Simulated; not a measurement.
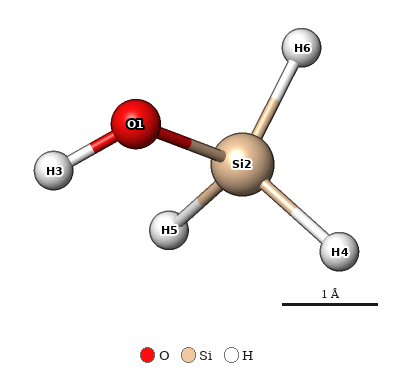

The starting structure (ball-and-stick view, seen at an oblique angle; atoms are numbered from 1 in the order of the input). Bond lengths as drawn: H–O 0.99 Å, H–Si 1.48 Å and O–Si 1.68 Å.

Geometry relaxation, with input and output: SiH₄O

System: SiH₄O.
Method: RKS PBE0-D4/def2-TZVP.

Figures and captions count atoms from 1; the log counts them from 0 in places.

Log:
```
Functional definition: PBE0
  name "PBE0"
  cite "Adamo & Barone, J. Chem. Phys. 110, 6158 (1999) doi:10.1063/1.478522"
  cite "Perdew, Burke & Ernzerhof, Phys. Rev. Lett. 77, 3865 (1996) doi:10.1103/PhysRevLett.77.3865"
  parent pbe
  parameter a = 0.25
  parameter kappa = 0.804
  parameter beta = 0.06672455060314922
  exchange = (1 - a)*pbe_x(kappa = kappa, mu = beta*pi^2/3) + a*exact_x
  correlation = pbe_c(beta = beta)
595 factors; their error is unknown
mean field evaluation 1: about -9982.1306 eV, gradient 5.0e1 eV
mean field evaluation 2: about -9973.8427 eV, gradient 8.3e1 eV
mean field evaluation 4: about -9986.1081 eV, gradient 1.1e0 eV
mean field evaluation 8: about -9986.1494 eV, gradient 1.7e-1 eV
mean field -9986.14945830 eV, -366.9842237372 hartree, gradient 4.9e-5 eV, S^2 0.000000; 0 other end points of the search recorded, 0 dependent functions left out
the calculation of the forces begins
reference -9986.14948433 eV, -366.9842246940 hartree; 13, 13 occupied and 79, 79 virtual orbitals, 595 factors
relax step   1: F+E_penalty+E_count = -9986.20238762 eV  Δ(F+E_penalty+E_count) = +0.000e0 eV  max|allowed force component| = 1.464e0 eV/Å  Δτ_max = 0.0000 Å  (23 SCF iters, accepted)
these checks for a lower state are left out or cut short: starts, cluster_reference, orbital_swaps, neighbouring_geometries, increment
595 factors; their error is unknown
mean field evaluation 16: about -9986.1590 eV, gradient 2.9e0 eV
mean field -9986.21275678 eV, -366.9865499134 hartree, gradient 9.3e-6 eV, S^2 0.000000; 0 other end points of the search recorded, 0 dependent functions left out
the calculation of the forces begins
reference -9986.21278257 eV, -366.9865508613 hartree; 13, 13 occupied and 79, 79 virtual orbitals, 595 factors
relax step   2: F+E_penalty+E_count = -9986.26569183 eV  Δ(F+E_penalty+E_count) = -6.330e-2 eV  max|allowed force component| = 4.130e-1 eV/Å  Δτ_max = 0.0631 Å  (27 SCF iters, accepted)
these checks for a lower state are left out or cut short: starts, cluster_reference, orbital_swaps, neighbouring_geometries, increment
595 factors; their error is unknown
mean field -9986.21983000 eV, -366.9868098496 hartree, gradient 9.6e-6 eV, S^2 0.000000; 0 other end points of the search recorded, 0 dependent functions left out
the calculation of the forces begins
reference -9986.21985572 eV, -366.9868107949 hartree; 13, 13 occupied and 79, 79 virtual orbitals, 595 factors
relax step   3: F+E_penalty+E_count = -9986.27281446 eV  Δ(F+E_penalty+E_count) = -7.123e-3 eV  max|allowed force component| = 1.708e-1 eV/Å  Δτ_max = 0.0212 Å  (28 SCF iters, accepted)
these checks for a lower state are left out or cut short: starts, cluster_reference, orbital_swaps, neighbouring_geometries, increment
595 factors; their error is unknown
mean field evaluation 32: about -9986.1942 eV, gradient 1.6e-3 eV
mean field -9986.23144625 eV, -366.9872367390 hartree, gradient 8.7e-6 eV, S^2 0.000000; 0 other end points of the search recorded, 0 dependent functions left out
the calculation of the forces begins
reference -9986.23147220 eV, -366.9872376924 hartree; 13, 13 occupied and 79, 79 virtual orbitals, 595 factors
relax step   4: F+E_penalty+E_count = -9986.28444695 eV  Δ(F+E_penalty+E_count) = -1.163e-2 eV  max|allowed force component| = 3.954e-2 eV/Å  Δτ_max = 0.1778 Å  (31 SCF iters, accepted)
these checks for a lower state are left out or cut short: starts, cluster_reference, orbital_swaps, neighbouring_geometries, increment
595 factors; their error is unknown
mean field -9986.23187233 eV, -366.9872523972 hartree, gradient 8.6e-6 eV, S^2 0.000000; 0 other end points of the search recorded, 0 dependent functions left out
the calculation of the forces begins
reference -9986.23189830 eV, -366.9872533515 hartree; 13, 13 occupied and 79, 79 virtual orbitals, 595 factors
relax step   5: F+E_penalty+E_count = -9986.28487283 eV  Δ(F+E_penalty+E_count) = -4.259e-4 eV  max|allowed force component| = 3.060e-2 eV/Å  Δτ_max = 0.0103 Å  (27 SCF iters, accepted)
these checks for a lower state are left out or cut short: starts, cluster_reference, orbital_swaps, neighbouring_geometries, increment
595 factors; their error is unknown
mean field -9986.23315359 eV, -366.9872994824 hartree, gradient 8.1e-6 eV, S^2 0.000000; 0 other end points of the search recorded, 0 dependent functions left out
the calculation of the forces begins
reference -9986.23317964 eV, -366.9873004397 hartree; 13, 13 occupied and 79, 79 virtual orbitals, 595 factors
relax step   6: F+E_penalty+E_count = -9986.28615215 eV  Δ(F+E_penalty+E_count) = -1.279e-3 eV  max|allowed force component| = 6.335e-3 eV/Å  Δτ_max = 0.0547 Å  (27 SCF iters, accepted)
these checks for a lower state are left out or cut short: starts, cluster_reference, orbital_swaps, neighbouring_geometries, increment
595 factors; their error is unknown
mean field -9986.23253654 eV, -366.9872768063 hartree, gradient 8.2e-6 eV, S^2 0.000000; 0 other end points of the search recorded, 0 dependent functions left out
the calculation of the forces begins
reference -9986.23256262 eV, -366.9872777649 hartree; 13, 13 occupied and 79, 79 virtual orbitals, 595 factors
relax step   7: F+E_penalty+E_count = -9986.28555322 eV  Δ(F+E_penalty+E_count) = +5.989e-4 eV  max|allowed force component| = 1.733e-1 eV/Å  Δτ_max = 0.0406 Å  (27 SCF iters, rejected (line search))
these checks for a lower state are left out or cut short: starts, cluster_reference, orbital_swaps, neighbouring_geometries, increment
595 factors; their error is unknown
mean field evaluation 64: about -9986.2333 eV, gradient 8.3e-6 eV
mean field -9986.23327553 eV, -366.9873039636 hartree, gradient 8.4e-6 eV, S^2 0.000000; 0 other end points of the search recorded, 0 dependent functions left out
the calculation of the forces begins
reference -9986.23330159 eV, -366.9873049215 hartree; 13, 13 occupied and 79, 79 virtual orbitals, 595 factors
relax step   8: F+E_penalty+E_count = -9986.28627435 eV  Δ(F+E_penalty+E_count) = -1.222e-4 eV  max|allowed force component| = 1.254e-3 eV/Å  Δτ_max = 0.0170 Å  (27 SCF iters, accepted)
these checks for a lower state are left out or cut short: starts, cluster_reference, orbital_swaps, neighbouring_geometries, increment
595 factors; their error is unknown
mean field -9986.23328662 eV, -366.9873043712 hartree, gradient 8.4e-6 eV, S^2 0.000000; 0 other end points of the search recorded, 0 dependent functions left out
the calculation of the forces begins
reference -9986.23331269 eV, -366.9873053294 hartree; 13, 13 occupied and 79, 79 virtual orbitals, 595 factors
relax step   9: F+E_penalty+E_count = -9986.28628553 eV  Δ(F+E_penalty+E_count) = -1.118e-5 eV  max|allowed force component| = 9.843e-3 eV/Å  Δτ_max = 0.0077 Å  (28 SCF iters, accepted)
these checks for a lower state are left out or cut short: starts, cluster_reference, orbital_swaps, neighbouring_geometries, increment
595 factors; their error is unknown
mean field -9986.23326434 eV, -366.9873035523 hartree, gradient 1.8e-5 eV, S^2 0.000000; 0 other end points of the search recorded, 0 dependent functions left out
the calculation of the forces begins
reference -9986.23329041 eV, -366.9873045104 hartree; 13, 13 occupied and 79, 79 virtual orbitals, 595 factors
relax step  10: F+E_penalty+E_count = -9986.28626296 eV  Δ(F+E_penalty+E_count) = +2.257e-5 eV  max|allowed force component| = 3.079e-2 eV/Å  Δτ_max = 0.0013 Å  (20 SCF iters, rejected (line search))
these checks for a lower state are left out or cut short: starts, cluster_reference, orbital_swaps, neighbouring_geometries, increment
595 factors; their error is unknown
mean field -9986.23328835 eV, -366.9873044350 hartree, gradient 1.2e-5 eV, S^2 0.000000; 0 other end points of the search recorded, 0 dependent functions left out
the calculation of the forces begins
reference -9986.23331443 eV, -366.9873053931 hartree; 13, 13 occupied and 79, 79 virtual orbitals, 595 factors
relax step  11: F+E_penalty+E_count = -9986.28628722 eV  Δ(F+E_penalty+E_count) = -1.685e-6 eV  max|allowed force component| = 1.574e-4 eV/Å  Δτ_max = 0.0002 Å  (16 SCF iters, accepted)
595 factors; their error is unknown
mean field evaluation 96: about -9986.2333 eV, gradient 2.5e-3 eV
```

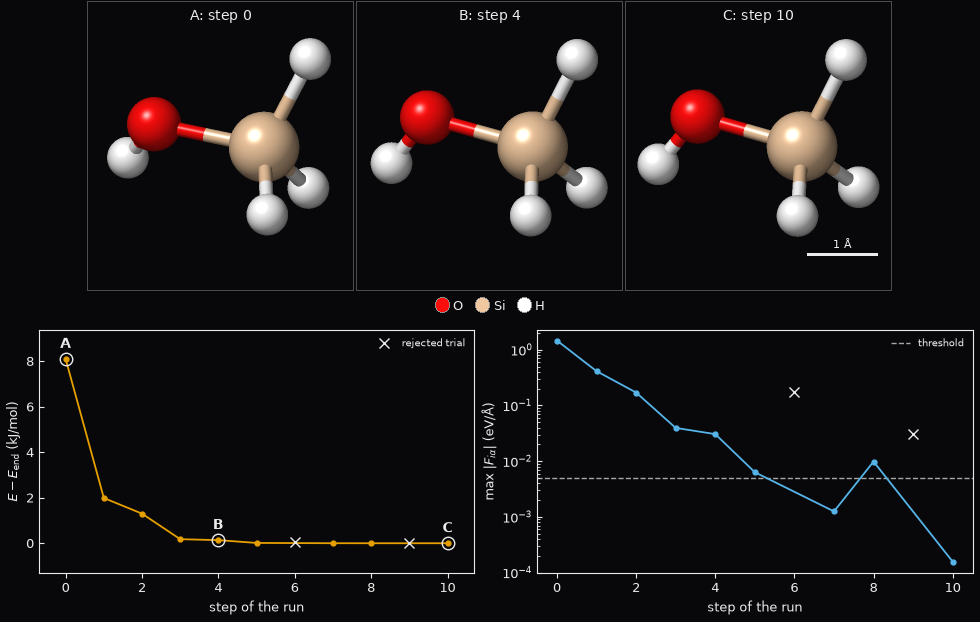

Frames of the relaxation (ball-and-stick view, seen at a tilt) above the curves, on which the letters mark them (the first geometry is step 0 here and step 1 in the log).

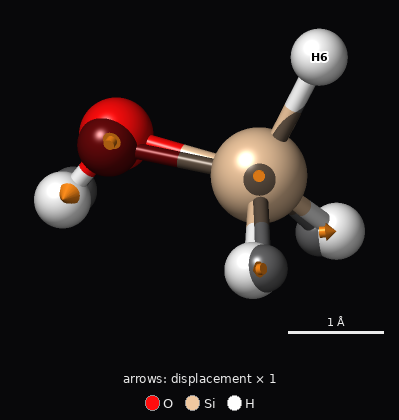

Start (faint) and end (solid) with the displacements as orange arrows, at true length (ball-and-stick view, seen at a tilt). The two geometries are laid on each other by the best rigid fit. The largest move after the best rigid fit is that of H3, 0.31 Å. Largest moves by element: H 0.31 Å, O 0.21 Å, Si 0.08 Å. Distances before and after: O1–H3 0.995 → 0.958 Å, O1–Si2 1.676 → 1.648 Å, Si2–H4 1.480 → 1.489 Å. Among the angles that change: O1–Si2–H5 105.6° → 111.7°, O1–Si2–H6 108.8° → 105.9°. Over 10 geometry steps the energy falls by 8.10 kJ/mol. The largest force component goes from 1.5 to 0.00016 eV/Å. The line search rejected the trial steps at points 6, 9 (counted from 0) and went back. (Atoms are counted from 1 in the order of the input.)

```
mean field -9986.23328835 eV, -366.9873044350 hartree, gradient 7.9e-5 eV, S^2 0.000000; 1 other end points of the search recorded, 0 dependent functions left out
the calculation of the forces begins
reference -9986.23331443 eV, -366.9873053931 hartree; 13, 13 occupied and 79, 79 virtual orbitals, 595 factors
Total energy: -9986.28631329 eV, -366.9892530653 hartree
Atom 0 at     0.237053    -0.153822    -0.723436 Å, force     0.000006     0.000048    -0.000097 eV/Å
Atom 1 at     1.022319     0.910989    -1.705724 Å, force    -0.000158     0.000066     0.000052 eV/Å
Atom 2 at     0.727730    -0.537109     0.004033 Å, force     0.000033    -0.000108     0.000138 eV/Å
Atom 3 at     1.508524     2.098989    -0.951230 Å, force     0.000097     0.000009     0.000015 eV/Å
Atom 4 at     2.195387     0.281384    -2.372441 Å, force     0.000009     0.000022    -0.000016 eV/Å
Atom 5 at     0.031936     1.331801    -2.722493 Å, force     0.000013    -0.000037    -0.000092 eV/Å
Dipole moment:     0.220399    -0.049236     0.169520 e Å
```

Trajectory as extended XYZ (Å, eV, eV/Å), 11 frames, from step=1 to step=11:
```
6
Properties=species:S:1:pos:R:3:forces:R:3 step=1 energy=-9986.20239
O     0.2522   -0.0144   -0.5723    0.8869  -0.8007   0.2943
Si    1.0028    0.9882   -1.6854   -0.0892  -1.0298   0.6980
H     0.7750   -0.7712   -0.1936   -0.8431   1.4640  -0.7800
H     1.5048    2.2193   -1.0358   -0.0155   0.1316  -0.0149
H     2.1442    0.2043   -2.2210    0.1424   0.1568  -0.1940
H     0.0439    1.3061   -2.7632   -0.0816   0.0782  -0.0034
6
Properties=species:S:1:pos:R:3:forces:R:3 step=2 energy=-9986.26569
O     0.2390   -0.0160   -0.5690    0.4130  -0.0758  -0.1620
Si    1.0207    0.9512   -1.6765   -0.2387  -0.2894   0.3305
H     0.7449   -0.7438   -0.1867   -0.2031   0.3525  -0.1635
H     1.4915    2.2084   -1.0430    0.0638   0.0055   0.0275
H     2.1835    0.2277   -2.2646   -0.0227   0.0372   0.0023
H     0.0435    1.3048   -2.7316   -0.0123  -0.0300  -0.0349
6
Properties=species:S:1:pos:R:3:forces:R:3 step=3 energy=-9986.27281
O     0.2360   -0.0202   -0.5808    0.0577   0.1120  -0.1708
Si    1.0148    0.9480   -1.6730   -0.0836  -0.0862   0.0975
H     0.7483   -0.7231   -0.1841    0.0276  -0.0371   0.0644
H     1.5031    2.1965   -1.0302    0.0029   0.0015  -0.0026
H     2.1805    0.2368   -2.2679   -0.0082  -0.0024   0.0017
H     0.0403    1.2942   -2.7352    0.0037   0.0121   0.0099
6
Properties=species:S:1:pos:R:3:forces:R:3 step=4 energy=-9986.28445
O     0.2245   -0.1095   -0.6861    0.0007   0.0166  -0.0388
Si    1.0184    0.9246   -1.6952   -0.0125  -0.0025   0.0050
H     0.7481   -0.6017   -0.0542    0.0102  -0.0084   0.0395
H     1.5080    2.1350   -0.9774   -0.0058  -0.0238  -0.0106
H     2.1913    0.2609   -2.3309   -0.0149   0.0166  -0.0048
H     0.0326    1.3229   -2.7273    0.0223   0.0015   0.0097
6
Properties=species:S:1:pos:R:3:forces:R:3 step=5 energy=-9986.28487
O     0.2254   -0.1150   -0.6905    0.0297  -0.0191   0.0136
Si    1.0178    0.9234   -1.6961   -0.0013  -0.0125   0.0035
H     0.7475   -0.5952   -0.0462   -0.0285   0.0306  -0.0148
H     1.5077    2.1306   -0.9748   -0.0032  -0.0105  -0.0008
H     2.1899    0.2635   -2.3354   -0.0005   0.0093  -0.0081
H     0.0346    1.3250   -2.7283    0.0039   0.0022   0.0066
6
Properties=species:S:1:pos:R:3:forces:R:3 step=6 energy=-9986.28615
O     0.2328   -0.1416   -0.7137   -0.0008  -0.0002  -0.0063
Si    1.0211    0.9147   -1.7027    0.0002  -0.0012   0.0001
H     0.7338   -0.5558   -0.0107    0.0015   0.0025   0.0063
H     1.5084    2.1091   -0.9590    0.0001  -0.0029   0.0020
H     2.1941    0.2762   -2.3613   -0.0005   0.0012  -0.0016
H     0.0328    1.3297   -2.7239   -0.0005   0.0006  -0.0005
6
Properties=species:S:1:pos:R:3:forces:R:3 step=7 energy=-9986.28555 accepted=F
O     0.2408   -0.1621   -0.7320    0.0213  -0.0940   0.1733
Si    1.0203    0.9101   -1.7063    0.0116   0.0439  -0.0728
H     0.7283   -0.5230    0.0124   -0.0786   0.0448  -0.1089
H     1.5116    2.0904   -0.9435   -0.0176   0.0148  -0.0022
H     2.1908    0.2845   -2.3751    0.0449  -0.0130  -0.0286
H     0.0311    1.3323   -2.7267    0.0183   0.0035   0.0391
6
Properties=species:S:1:pos:R:3:forces:R:3 step=8 energy=-9986.28627
O     0.2356   -0.1500   -0.7205    0.0005  -0.0007  -0.0007
Si    1.0219    0.9122   -1.7048   -0.0001  -0.0004  -0.0003
H     0.7298   -0.5429   -0.0005   -0.0005   0.0013   0.0010
H     1.5085    2.1021   -0.9536    0.0000  -0.0007   0.0007
H     2.1949    0.2798   -2.3689    0.0001   0.0003  -0.0007
H     0.0322    1.3312   -2.7230    0.0000   0.0002   0.0001
6
Properties=species:S:1:pos:R:3:forces:R:3 step=9 energy=-9986.28629
O     0.2369   -0.1538   -0.7235    0.0070  -0.0052   0.0097
Si    1.0223    0.9110   -1.7057    0.0000  -0.0001  -0.0003
H     0.7278   -0.5371    0.0042   -0.0068   0.0051  -0.0098
H     1.5085    2.0989   -0.9512    0.0002   0.0003   0.0002
H     2.1953    0.2815   -2.3725    0.0002  -0.0004   0.0003
H     0.0320    1.3318   -2.7226   -0.0006   0.0002  -0.0001
6
Properties=species:S:1:pos:R:3:forces:R:3 step=10 energy=-9986.28626 accepted=F
O     0.2376   -0.1541   -0.7238   -0.0195   0.0188  -0.0308
Si    1.0224    0.9111   -1.7062   -0.0023  -0.0004   0.0117
H     0.7275   -0.5368    0.0036    0.0199  -0.0148   0.0281
H     1.5087    2.0992   -0.9512   -0.0022  -0.0046  -0.0044
H     2.1959    0.2808   -2.3716   -0.0017   0.0030  -0.0046
H     0.0309    1.3321   -2.7221    0.0059  -0.0020   0.0000
6
Properties=species:S:1:pos:R:3:forces:R:3 step=11 energy=-9986.28629
O     0.2371   -0.1538   -0.7234    0.0000   0.0000  -0.0001
Si    1.0223    0.9110   -1.7057   -0.0002   0.0001   0.0001
H     0.7277   -0.5371    0.0040    0.0000  -0.0001   0.0001
H     1.5085    2.0990   -0.9512    0.0001   0.0000   0.0000
H     2.1954    0.2814   -2.3724    0.0000   0.0000   0.0000
H     0.0319    1.3318   -2.7225    0.0000   0.0000  -0.0001
```

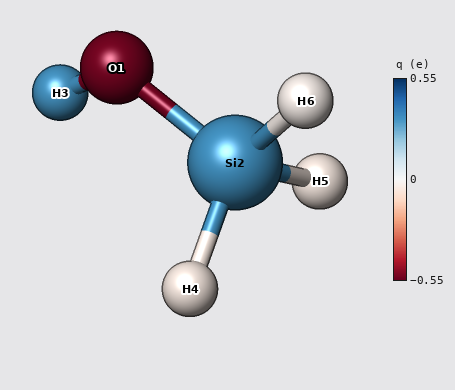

Mulliken charges, as the colour of each atom (ball-and-stick view, seen at a tilt; atoms are numbered from 1 in the order of the input; Mulliken charges depend strongly on the basis). By element: O −0.53, Si +0.33 and H −0.05 to +0.32 e.

This output came from the following input.

Input:
```yaml
crystal:
  periodic: [false, false, false]
  atoms:
    - {symbol: O, position_ang: [0.252240, -0.014434, -0.572297]}
    - {symbol: Si, position_ang: [1.002762, 0.988179, -1.685417]}
    - {symbol: H, position_ang: [0.774987, -0.771212, -0.193624]}
    - {symbol: H, position_ang: [1.504807, 2.219276, -1.035800]}
    - {symbol: H, position_ang: [2.144247, 0.204324, -2.221000]}
    - {symbol: H, position_ang: [0.043906, 1.306100, -2.763152]}
basis:
  gaussian: {orbitals: def2-TZVP}
hamiltonian: {xc: pbe0, dispersion: d4}
relax: {f_tol: 0.005, max_steps: 200}
```

Command:
```bash
dft run in.yaml --threads 4 --pin off --events-out ev --progress --plain --max-ram 46080MiB --backend cpu
```

Key numbers:

| quantity | value |
| --- | --- |
| outcome | converged |
| total energy | −9986.2863 eV |
| mean-field energy | −9986.2333 eV |
| dispersion energy | −0.0530 eV |
| SCF solution under orbital rotations | stable |
| largest force (length of the vector) at the end | under 0.001 eV/Å |
| dipole moment | 1.36 D |
| hardware | 4 CPU threads, shared host |
| wall time | 7 s (CPU time 14 s) |
| peak memory | 0.8 GiB |

Hardware: 4 threads of AMD EPYC 7R13. The machine was shared with other jobs. The program was a development build.
